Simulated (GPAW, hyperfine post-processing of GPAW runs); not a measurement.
# LiFeF3: isotropic lines and sites in a paramagnetic 7Li spectrum

Calculated values: DFT, revPBE+U, plane-wave PAW, GPAW setups, collinear spin, scalar-relativistic (GPAW), contact and point-dipole shifts scaled to 320 K with Θ = 0 K (a pure Curie law); spin-only moments, above the ordering temperature.

```
Fe F Li
1.0
     4.83186    0.00000    0.00000
     0.01171    5.06344    0.00000
     0.00816    2.44013    4.45088
Fe F Li
2 6 2
Cartesian
  2.1035 4.9970 2.9626
  4.5120 2.5067 1.4865
  0.8869 4.2305 1.4046
  0.8993 6.7090 3.0477
  3.3137 5.8992 4.4365
  0.8792 1.6044 0.0093
  3.2941 0.7990 1.4013
  3.3024 3.2728 3.0466
  4.5167 7.4961 4.4489
  2.0925 5.0664 0.0108
```

7Li MAS at 11.7 T (193.6 MHz), 62.5 kHz, 320 K; contact and dipolar shift alone, no orbital or quadrupolar part; lines under 1.5 % of the strongest are left out. Lines of the NMR spectrum (strongest = 100):

```csv
position (ppm),intensity
-1349.9,2.2
-1027.1,8.9
-704.3,20
-381.5,47
-58.7,18
264.1,47
586.9,100
909.7,47
1232.5,6.9
```

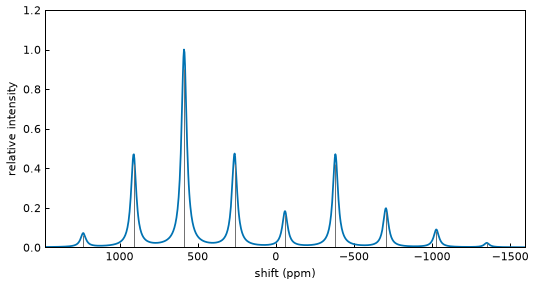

The NMR spectrum, broadened with Lorentzians of width 40 ppm; bars mark the lines.

Q: Find the isotropic shifts among the lines and assign them to the Li sites.

Sidebands are spaced by 323 ppm (the spinning rate over the resonance of 193.6 MHz). An isotropic line need not be the tallest: it is the area-weighted centre of its own family of sidebands, and the one that stays put when the rate is changed. Isotropic shifts: 264 ppm for atom 9 and the 1 atom equivalent to it (9 Fe through links of 90° (6) and 133 to 135° (6)), reduced anisotropy -1308 ppm.

Cost of the run (GPAW, SCF, revPBE+U, spin-polarised, LiFeF3, 10 atoms, k-mesh 4×4×4, cutoff 500 eV): 3.2 min of wall time on 4 MPI ranks of Arm Neoverse V2, shared host.

[Logs are printed without paths, hosts, clocks, repeated set-up lines and the standing remarks that a program may print on its own settings, such as how far it seeks lower states.]

[Hosts, paths, dates, database ids (printed as entryN), source tags and the programs' standing remarks are cut or masked in the printed files.]
